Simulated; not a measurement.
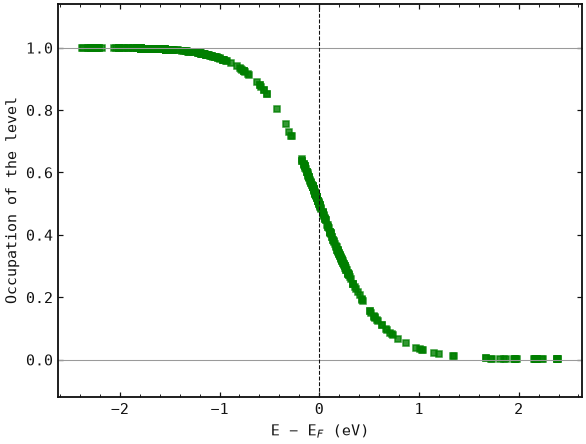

Occupations of the one-electron levels of the k mesh against their energy, from a run on SmH$_{3}$, space group Fm-3m (No. 225), 4 atoms in the cell, with the program.

> Which smearing scheme was used (Fermi-Dirac, Gaussian, Methfessel-Paxton or cold), and about what width?

Fermi-Dirac smearing with a width of 0.3 eV. The occupations stay between 0 and 1 and have long exponential tails; the slope at the Fermi level is 1/(4 × width).

> Is that width safe?

It is wide: energies, forces and moments pick up smearing errors, and small gaps get partly filled, so it should be reduced or extrapolated to zero width.

Time and hardware: the run behind this (4 atoms in its input) took 4.1 min of wall time on one thread of Arm Neoverse V1. The host was shared with other jobs. The program was a development build.
